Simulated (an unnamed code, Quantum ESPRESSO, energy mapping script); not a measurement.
## Spin model of MnO2 monolayer from collinear orders

Aim: the exchange couplings of MnO2 monolayer from the energies of a few collinear orders, and the ordering temperature that they give.

Main program and level: Quantum ESPRESSO 7.5; PBE with U = 4.32 eV on Mn d, ortho-atomic projectors, D3(BJ) dispersion; plane waves, U on orthogonalised atomic orbitals unless named otherwise, collinear spin, no spin–orbit coupling.

### 1. The structure

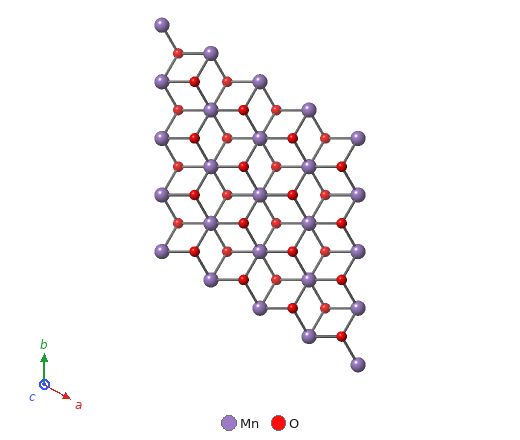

Start, viewed from above; manganese light purple, oxygen red. 4×4×1 cells are drawn. Some periodic images of atoms are drawn too.

The cell holds 3 atoms: 1 Mn and 2 O. Its edges and angles: a = 2.857 Å, b = 2.857 Å, c = 16.897 Å, α = 90.0°, β = 90.0°, γ = 120.0°. It derives from MnO2. one layer cut from the bulk crystal, unrelaxed, 15 A of vacuum. Vacuum lies along c.

The cell comes from a database of computed structures, and need not be the one that the compound takes in experiment.

The U corrects the self-interaction that lets semilocal functionals spread d and f electrons too far. Its value here is typed, not computed. These runs use Quantum ESPRESSO. Settings are also changed on purpose: D3(BJ) dispersion.

### 2. Parallel start in cell A (6 atoms)

The parallel order is the zero of energy for this cell and mesh.

The potential files are GBRV's for PBE; pw.x takes the functional from them.

Input file pw.in:

```
&control
  calculation = 'scf'
  prefix = 'pw'
  outdir = './tmp/'
  pseudo_dir = './pseudo/'
  verbosity = 'low'
/
&system
  ibrav = 0
  nat = 6
  ntyp = 2
  ecutwfc = 45
  ecutrho = 360
  nbnd = 44
  occupations = 'smearing'
  smearing = 'fd'
  degauss = 0.00367493
  nspin = 2
  starting_magnetization(1) = 0.3000
  vdw_corr = 'dft-d3'
  dftd3_version = 4
/
&electrons
  conv_thr = 1.5e-08
  electron_maxstep = 120
  mixing_beta = 0.3
  mixing_mode = 'plain'
/
ATOMIC_SPECIES
  Mn 54.9380 Mn.upf
  O 15.9990 O.upf
CELL_PARAMETERS angstrom
  2.85687000 0.00000000 0.00000000
  -2.85687000 4.94824400 0.00000000
  0.00000000 0.00000000 16.89689100
ATOMIC_POSITIONS crystal
  Mn 0.00000000 0.00000000 0.50000000
  Mn 0.00000000 0.50000000 0.50000000
  O 0.66666667 0.16666667 0.55613100
  O 0.66666667 0.66666667 0.55613100
  O 0.33333333 0.33333333 0.44386900
  O 0.33333333 0.83333333 0.44386900
K_POINTS automatic
  10 5 1 0 0 0
HUBBARD {ortho-atomic}
U Mn-3d 4.32
```

Run with:

```sh
$ OMP_NUM_THREADS=1 mpirun -n 4 pw.x -nk 4 -in pw.in > pw.out
```

What it wrote:

```text
Program PWSCF v.7.5 starts
[...]
unit-cell volume          =    1611.9256 (a.u.)^3
     number of atoms/cell      =            6
[...]
number of electrons       =        54.00
     number of Kohn-Sham states=           44
     kinetic-energy cutoff     =      45.0000  Ry
     charge density cutoff     =     360.0000  Ry
     scf convergence threshold =      1.5E-08
[...]
Exchange-correlation= SLA  PW   PBE  PBE
[...]
Hubbard projectors: ortho-atomic
     Hubbard parameters of DFT+U (Dudarev formulation) in eV:
[...]
atomic species   magnetization
[...]
4 Sym. Ops., with inversion, found
[...]
number of k points=    18  Fermi-Dirac smearing, width (Ry)=  0.0037
[...]
Number of occupied Hubbard levels =   10.0000
     Atomic wfc used for Hubbard projectors are orthogonalized
[...]
iteration #  1     ecut=    45.00 Ry     beta= 0.30
[...]
Number of occupied Hubbard levels =    7.9849
[...]
total energy              =    -550.44259295 Ry
     estimated scf accuracy    <       4.18447531 Ry
     total magnetization       =     6.00 Bohr mag/cell
     absolute magnetization    =     7.08 Bohr mag/cell
     iteration #  2     ecut=    45.00 Ry     beta= 0.30
[...]
total energy              =    -551.22690127 Ry
     estimated scf accuracy    <       0.74306516 Ry
     total magnetization       =     6.00 Bohr mag/cell
     absolute magnetization    =     7.39 Bohr mag/cell
     iteration #  3     ecut=    45.00 Ry     beta= 0.30
[...]
total energy              =    -551.35050547 Ry
     estimated scf accuracy    <       0.11124659 Ry
     total magnetization       =     6.00 Bohr mag/cell
     absolute magnetization    =     7.25 Bohr mag/cell
     iteration #  4     ecut=    45.00 Ry     beta= 0.30
[...]
total energy              =    -551.36781699 Ry
     estimated scf accuracy    <       0.47423870 Ry
     total magnetization       =     6.00 Bohr mag/cell
     absolute magnetization    =     7.29 Bohr mag/cell
     iteration #  5     ecut=    45.00 Ry     beta= 0.30
[...]
total energy              =    -551.38896169 Ry
     estimated scf accuracy    <       0.04008201 Ry
     total magnetization       =     6.00 Bohr mag/cell
     absolute magnetization    =     7.29 Bohr mag/cell
     iteration #  6     ecut=    45.00 Ry     beta= 0.30
[...]
total energy              =    -551.39027716 Ry
     estimated scf accuracy    <       0.00545718 Ry
     total magnetization       =     6.00 Bohr mag/cell
     absolute magnetization    =     7.26 Bohr mag/cell
     iteration #  7     ecut=    45.00 Ry     beta= 0.30
[...]
total energy              =    -551.39086639 Ry
     estimated scf accuracy    <       0.00028508 Ry
     total magnetization       =     6.00 Bohr mag/cell
     absolute magnetization    =     7.23 Bohr mag/cell
     iteration #  8     ecut=    45.00 Ry     beta= 0.30
[...]
total energy              =    -551.39083544 Ry
     estimated scf accuracy    <       0.00065417 Ry
     total magnetization       =     6.00 Bohr mag/cell
     absolute magnetization    =     7.22 Bohr mag/cell
     iteration #  9     ecut=    45.00 Ry     beta= 0.30
[...]
total energy              =    -551.39083091 Ry
     estimated scf accuracy    <       0.00014830 Ry
     total magnetization       =     6.00 Bohr mag/cell
     absolute magnetization    =     7.21 Bohr mag/cell
     iteration # 10     ecut=    45.00 Ry     beta= 0.30
[...]
total energy              =    -551.39085249 Ry
     estimated scf accuracy    <       0.00001205 Ry
     total magnetization       =     6.00 Bohr mag/cell
     absolute magnetization    =     7.20 Bohr mag/cell
     iteration # 11     ecut=    45.00 Ry     beta= 0.30
[...]
total energy              =    -551.39086003 Ry
     estimated scf accuracy    <       0.00002511 Ry
     total magnetization       =     6.00 Bohr mag/cell
     absolute magnetization    =     7.20 Bohr mag/cell
     iteration # 12     ecut=    45.00 Ry     beta= 0.30
[...]
total energy              =    -551.39086022 Ry
     estimated scf accuracy    <       0.00002221 Ry
     total magnetization       =     6.00 Bohr mag/cell
     absolute magnetization    =     7.19 Bohr mag/cell
     iteration # 13     ecut=    45.00 Ry     beta= 0.30
[...]
total energy              =    -551.39086399 Ry
     estimated scf accuracy    <       0.00000071 Ry
     total magnetization       =     6.00 Bohr mag/cell
     absolute magnetization    =     7.18 Bohr mag/cell
     iteration # 14     ecut=    45.00 Ry     beta= 0.30
[...]
total energy              =    -551.39086451 Ry
     estimated scf accuracy    <       0.00000051 Ry
[...]
Atomic magnetic moment for atom   1 =   3.24647
     SPIN  1
     eigenvalues:
       0.578  0.578  0.992  0.994  0.994
     eigenvectors (columns):
       0.000  0.000 -1.000 -0.000  0.000
       0.762  0.000  0.000 -0.000  0.648
       0.000 -0.762  0.000 -0.648 -0.000
      -0.000  0.648  0.000 -0.762 -0.000
      -0.648 -0.000  0.000 -0.000  0.762
     occupation matrix ns (before diag.):
       0.992 -0.000  0.000  0.000  0.000
      -0.000  0.753 -0.000  0.000  0.205
       0.000 -0.000  0.753  0.205  0.000
       0.000  0.000  0.205  0.819 -0.000
[...]
SPIN  2
     eigenvalues:
[...]
eigenvectors (columns):
[...]
occupation matrix ns (before diag.):
[...]
------------------------ ATOM    2 ------------------------
     Tr[ns(  2)] (up, down, total) =   4.13612  0.88965  5.02577
     Atomic magnetic moment for atom   2 =   3.24647
     SPIN  1
     eigenvalues:
[...]
eigenvectors (columns):
[...]
occupation matrix ns (before diag.):
[...]
SPIN  2
     eigenvalues:
[...]
eigenvectors (columns):
[...]
occupation matrix ns (before diag.):
       0.090 -0.000 -0.000 -0.000  0.000
      -0.000  0.209 -0.000  0.000 -0.106
      -0.000 -0.000  0.209 -0.106  0.000
      -0.000  0.000 -0.106  0.190 -0.000
       0.000 -0.106  0.000 -0.000  0.190
     Number of occupied Hubbard levels =   10.0515
 ------ SPIN UP ------------
          k = 0.0000 0.0000 0.0000 (  8197 PWs)   bands (ev):
   -85.5454 -85.5274 -54.3289 -54.2066 -54.1931 -54.1704 -54.1704 -54.1670
   -22.7562 -21.1954 -20.8964 -20.4877 -11.3729 -10.5601 -10.0203 -10.0203
    -9.1020  -8.7025  -7.8979  -7.8744  -7.8744  -7.4232  -6.6922  -6.0831
    -5.5467  -5.2227  -4.9570  -4.5856  -4.5548  -4.5548  -1.5354  -0.9003
    -0.7216  -0.7216   3.1979   3.7228   4.0240   5.4901   5.7610   7.1499
     8.0202   8.1173   8.9979   9.0356
          k = 0.0000 0.1155 0.0000 (  8208 PWs)   bands (ev):
   -85.5435 -85.5289 -54.3140 -54.2031 -54.1907 -54.1858 -54.1739 -54.1695
   -22.6227 -21.3560 -20.8685 -20.5278 -11.1644 -10.4271 -10.1039  -9.8716
    -9.0225  -8.8547  -8.3302  -8.0166  -7.9647  -7.9167  -6.1251  -5.6943
    -5.6154  -5.1381  -4.8418  -4.7395  -4.5291  -4.3345  -1.7011  -1.0770
    -0.9306  -0.7967   3.4961   3.9590   4.3127   5.7405   6.0843   6.9821
     7.2747   7.5707   7.9687   8.3638
          k = 0.0000 0.2309 0.0000 (  8218 PWs)   bands (ev):
[...]
6.4268   6.9806   7.4872   8.2129
          k = 0.1000 0.0577 0.0000 (  8203 PWs)   bands (ev):
[...]
7.9461   8.3600   8.3638   9.0386
          k = 0.1000 0.1732 0.0000 (  8219 PWs)   bands (ev):
[...]
6.6982   7.3173   8.2848   8.3335
          k = 0.1000 0.2887 0.0000 (  8218 PWs)   bands (ev):
[...]
7.0867   7.0867   7.7866   7.7866
          k = 0.2000 0.1155 0.0000 (  8218 PWs)   bands (ev):
[...]
7.9099   8.5770   8.7255   9.0652
          k = 0.2000 0.2309 0.0000 (  8227 PWs)   bands (ev):
[...]
7.1029   7.7866   8.1723   8.9836
          k = 0.2000 0.0000 0.0000 (  8197 PWs)   bands (ev):
[...]
8.8421   9.1801   9.6509   9.6560
          k = 0.3000 0.1732 0.0000 (  8212 PWs)   bands (ev):
[...]
8.2129   8.7255   9.6288   9.7436
[...]
k = 0.3000-0.0577 0.0000 (  8205 PWs)   bands (ev):
[...]
k =-0.5000-0.2887 0.0000 (  8264 PWs)   bands (ev):
[...]
k =-0.5000-0.1732 0.0000 (  8214 PWs)   bands (ev):
[...]
k =-0.5000-0.0577 0.0000 (  8212 PWs)   bands (ev):
[...]
------ SPIN DOWN ----------
[...]
k = 0.3000 0.1732 0.0000 (  8212 PWs)   bands (ev):
[...]
k = 0.3000 0.2887 0.0000 (  8244 PWs)   bands (ev):
[...]
k = 0.3000-0.0577 0.0000 (  8205 PWs)   bands (ev):
[...]
k = 0.4000 0.2309 0.0000 (  8219 PWs)   bands (ev):
[...]
k = 0.4000 0.4619 0.0000 (  8222 PWs)   bands (ev):
[...]
9.7093   9.7222  10.1945  10.7293
          k = 0.4000 0.0000 0.0000 (  8214 PWs)   bands (ev):
[...]
9.6469  10.6147  10.7786  10.9406
          k =-0.5000-0.2887 0.0000 (  8264 PWs)   bands (ev):
[...]
9.5275   9.5275   9.9611   9.9611
          k =-0.5000-0.1732 0.0000 (  8214 PWs)   bands (ev):
[...]
9.6646   9.6646  10.1528  10.1528
          k =-0.5000-0.0577 0.0000 (  8212 PWs)   bands (ev):
   -81.7255 -81.7255 -50.6866 -50.6866 -50.6003 -50.6003 -50.3265 -50.3265
   -21.2970 -21.2970 -20.9749 -20.9749  -8.7114  -8.7114  -8.2940  -8.2940
    -7.4205  -7.4205  -6.6075  -6.6075  -6.2285  -6.2285  -5.2265  -5.2265
    -0.3594  -0.3594  -0.1529  -0.1529   0.0791   0.0791   0.8693   0.8693
     1.0660   1.0660   7.8918   7.8918   7.9651   7.9651   8.7955   8.7955
     9.7361   9.7361  10.4846  10.4846
     the Fermi energy is    -3.1252 ev
!    total energy              =    -551.39086464 Ry
     estimated scf accuracy    <          4.6E-09 Ry
     smearing contrib. (-TS)   =      -0.00000000 Ry
     internal energy E=F+TS    =    -551.39086464 Ry
     The total energy is F=E-TS. E is the sum of the following terms:
     one-electron contribution =   -2977.47215363 Ry
     hartree contribution      =    1488.81842852 Ry
     xc contribution           =     -82.25288576 Ry
     ewald contribution        =    1019.17929948 Ry
     DFT-D3 Dispersion         =      -0.03938624 Ry
     Hubbard energy            =       0.37583299 Ry
     total magnetization       =     6.00 Bohr mag/cell
     absolute magnetization    =     7.18 Bohr mag/cell
     convergence has been achieved in  17 iterations
=------------------------------------------------------------------------------=
   JOB DONE.
=------------------------------------------------------------------------------=
```

The job ended after 2.1 min (4 MPI ranks of Arm Neoverse V1, shared host; peak memory 1.5 GiB; 8.2 min of CPU time).

Spin moment in the sphere by atom:

```csv
atom,spin moment in the sphere (μB)
Mn1,2.83
Mn2,2.83
O3,-0.13
O4,-0.13
O5,-0.13
O6,-0.13
```

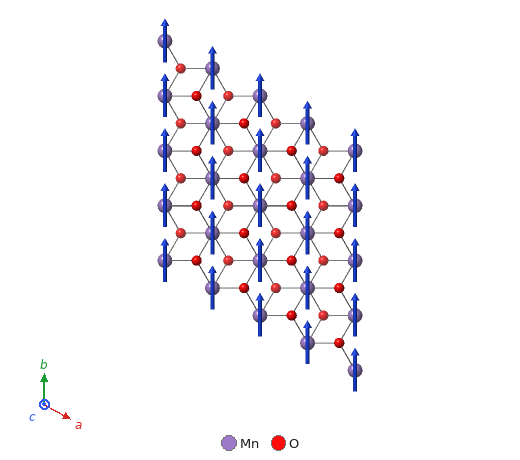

Spin moment in the sphere as arrows, the longest 2.83 μB. Up and down stand for the sign. Arrows give size and sign along the axis of quantisation, drawn up and down the page. 4×2×1 cells are drawn. Some periodic images of atoms are drawn too.

The run ends ferromagnetic.

### 3. Order 2: compensated +−, cell A of 6 atoms

This order reverses 4 of the 6 neighbours at 2.86 Å, 4 of the 6 neighbours at 4.95 Å and 0 of the 6 neighbours at 5.71 Å, counted for an average magnetic atom.

Changes to pw.in since step 2:

```diff
@@ -10,6 +10,6 @@
   nat = 6
-  ntyp = 2
+  ntyp = 3
   ecutwfc = 45
   ecutrho = 360
-  nbnd = 44
+  nbnd = 39
   occupations = 'smearing'
@@ -19,2 +19,3 @@
   starting_magnetization(1) = 0.3000
+  starting_magnetization(2) = -0.3000
   vdw_corr = 'dft-d3'
@@ -29,3 +30,4 @@
 ATOMIC_SPECIES
-  Mn 54.9380 Mn.upf
+  Mn1 54.9380 Mn.upf
+  Mn2 54.9380 Mn.upf
   O 15.9990 O.upf
@@ -36,4 +38,4 @@
 ATOMIC_POSITIONS crystal
-  Mn 0.00000000 0.00000000 0.50000000
-  Mn 0.00000000 0.50000000 0.50000000
+  Mn1 0.00000000 0.00000000 0.50000000
+  Mn2 0.00000000 0.50000000 0.50000000
   O 0.66666667 0.16666667 0.55613100
@@ -45,2 +47,3 @@
 HUBBARD {ortho-atomic}
-U Mn-3d 4.32
+U Mn1-3d 4.32
+U Mn2-3d 4.32
```

What it wrote:

```text
[banner, memory and clock lines left out]
Program PWSCF v.7.5 starts
[...]
unit-cell volume          =    1611.9256 (a.u.)^3
     number of atoms/cell      =            6
[...]
number of electrons       =        54.00
     number of Kohn-Sham states=           39
     kinetic-energy cutoff     =      45.0000  Ry
     charge density cutoff     =     360.0000  Ry
     scf convergence threshold =      1.5E-08
[...]
Exchange-correlation= SLA  PW   PBE  PBE
[...]
Hubbard projectors: ortho-atomic
     Hubbard parameters of DFT+U (Dudarev formulation) in eV:
[...]
atomic species   magnetization
[...]
4 Sym. Ops., with inversion, found
[...]
number of k points=    18  Fermi-Dirac smearing, width (Ry)=  0.0037
[...]
Number of occupied Hubbard levels =   10.0000
     Atomic wfc used for Hubbard projectors are orthogonalized
[...]
iteration #  1     ecut=    45.00 Ry     beta= 0.30
[...]
Number of occupied Hubbard levels =    7.9618
[...]
total energy              =    -550.40292470 Ry
     estimated scf accuracy    <       4.27796449 Ry
     total magnetization       =    -0.00 Bohr mag/cell
     absolute magnetization    =     6.96 Bohr mag/cell
     iteration #  2     ecut=    45.00 Ry     beta= 0.30
[...]
total energy              =    -551.21285675 Ry
     estimated scf accuracy    <       0.78549521 Ry
     total magnetization       =     0.00 Bohr mag/cell
     absolute magnetization    =     7.32 Bohr mag/cell
     iteration #  3     ecut=    45.00 Ry     beta= 0.30
[...]
total energy              =    -551.33936648 Ry
     estimated scf accuracy    <       0.11649642 Ry
     total magnetization       =    -0.00 Bohr mag/cell
     absolute magnetization    =     7.16 Bohr mag/cell
[...]
total energy              =    -551.38222477 Ry
[...]
iteration # 16     ecut=    45.00 Ry     beta= 0.30
[...]
total energy              =    -551.38222479 Ry
     estimated scf accuracy    <       0.00000002 Ry
     total magnetization       =    -0.00 Bohr mag/cell
     absolute magnetization    =     6.99 Bohr mag/cell
     iteration # 17     ecut=    45.00 Ry     beta= 0.30
[...]
Magnetic moment per site  (integrated on atomic sphere of radius R)
     atom   1 (R=0.275)  charge= 11.7193  magn=  2.7456
     atom   2 (R=0.275)  charge= 11.7193  magn= -2.7456
[...]
Atomic magnetic moment for atom   2 =  -3.15195
     SPIN  1
     eigenvalues:
[...]
eigenvectors (columns):
[...]
occupation matrix ns (before diag.):
[...]
SPIN  2
     eigenvalues:
[...]
eigenvectors (columns):
[...]
occupation matrix ns (before diag.):
[...]
0.003  0.000  0.211  0.815 -0.000
       0.000  0.225  0.000 -0.000  0.801
     Number of occupied Hubbard levels =   10.0640
 ------ SPIN UP ------------
          k = 0.0000 0.0000 0.0000 (  8197 PWs)   bands (ev):
   -85.5244 -81.8445 -54.2401 -54.1809 -54.1648 -50.7180 -50.6802 -50.4283
   -22.7910 -21.1985 -20.9930 -20.5927 -10.8075  -9.9521  -9.3301  -8.9969
    -8.6662  -7.9040  -7.0078  -6.7899  -6.4234  -6.1670  -5.4018  -5.3213
[...]
1.0865   1.1435   3.2505   3.7447   4.0745   5.5247   5.8777
          k = 0.0000 0.1155 0.0000 (  8208 PWs)   bands (ev):
[...]
0.9172   1.0562   3.5394   3.9864   4.3580   5.7753   6.1944
          k = 0.0000 0.2309 0.0000 (  8218 PWs)   bands (ev):
[...]
0.5791   1.0084   4.3297   4.6765   5.1609   5.5356   5.7779
[...]
k = 0.3000-0.0577 0.0000 (  8205 PWs)   bands (ev):
[...]
k =-0.5000-0.2887 0.0000 (  8264 PWs)   bands (ev):
[...]
k =-0.5000-0.1732 0.0000 (  8214 PWs)   bands (ev):
[...]
k =-0.5000-0.0577 0.0000 (  8212 PWs)   bands (ev):
[...]
------ SPIN DOWN ----------
[...]
k = 0.3000-0.0577 0.0000 (  8205 PWs)   bands (ev):
[...]
k = 0.4000 0.4619 0.0000 (  8222 PWs)   bands (ev):
[...]
k = 0.4000 0.0000 0.0000 (  8214 PWs)   bands (ev):
[...]
k =-0.5000-0.2887 0.0000 (  8264 PWs)   bands (ev):
[...]
k =-0.5000-0.1732 0.0000 (  8214 PWs)   bands (ev):
[...]
0.7333   1.1061   8.0129   8.0472   8.3802   8.3871   9.1073
          k =-0.5000-0.0577 0.0000 (  8212 PWs)   bands (ev):
[...]
-8.5182  -7.8576  -7.6033  -7.3315  -6.9000  -6.6067  -6.3473  -5.8985
    -5.5109  -5.1216  -4.6945  -1.5544  -1.5057  -0.3481  -0.2477   0.0270
     0.6878   0.9229   7.8474   7.8576   7.9320   7.9414   8.7582
     the Fermi energy is    -3.2318 ev
!    total energy              =    -551.38222480 Ry
     estimated scf accuracy    <          4.8E-10 Ry
     smearing contrib. (-TS)   =      -0.00000000 Ry
     internal energy E=F+TS    =    -551.38222480 Ry
     The total energy is F=E-TS. E is the sum of the following terms:
     one-electron contribution =   -2977.40873968 Ry
     hartree contribution      =    1488.73176000 Ry
     xc contribution           =     -82.22931954 Ry
     ewald contribution        =    1019.17929948 Ry
     DFT-D3 Dispersion         =      -0.03938624 Ry
     Hubbard energy            =       0.38416119 Ry
     total magnetization       =    -0.00 Bohr mag/cell
     absolute magnetization    =     6.99 Bohr mag/cell
     convergence has been achieved in  17 iterations
```

Elapsed: 1.9 min, on 4 MPI ranks; peak memory 1.5 GiB.

Spin moment in the sphere by atom:

```csv
atom,spin moment in the sphere (μB)
Mn1,2.75
Mn2,-2.75
O3,-0.04
O4,0.04
O5,0.04
O6,-0.04
```

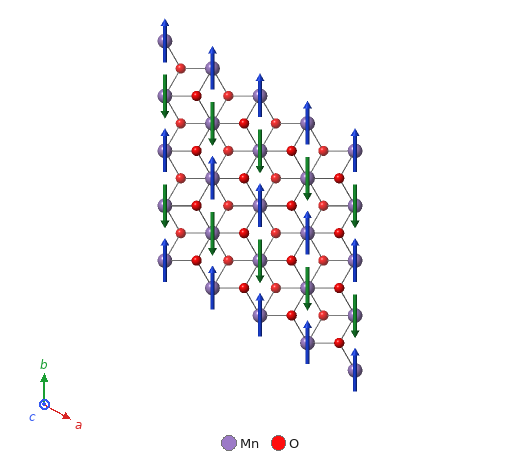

Spin moment in the sphere as arrows, the longest 2.75 μB. Up and down stand for the sign. Arrows give size and sign along the axis of quantisation, drawn up and down the page. The two directions have two colours. 4×2×1 cells are drawn. Some periodic images of atoms are drawn too.

The run ends antiferromagnetic, 58.78 meV a magnetic atom above the parallel order of its cell.

(Continued in part 2 of 2.)

[Logs and program files are shortened in this print: banners, set-up blocks, solver, clock and traceback lines can be left out without a mark of their own.]

[Logs are printed without paths, hosts, clocks, repeated set-up lines and the standing remarks that a program may print on its own settings, such as how far it seeks lower states.]

[Hosts, paths, dates, database ids (printed as entryN), source tags and the programs' standing remarks are cut or masked in the printed files.]

[Where a cell is said to come from a database of computed structures, the database is the Materials Project.]
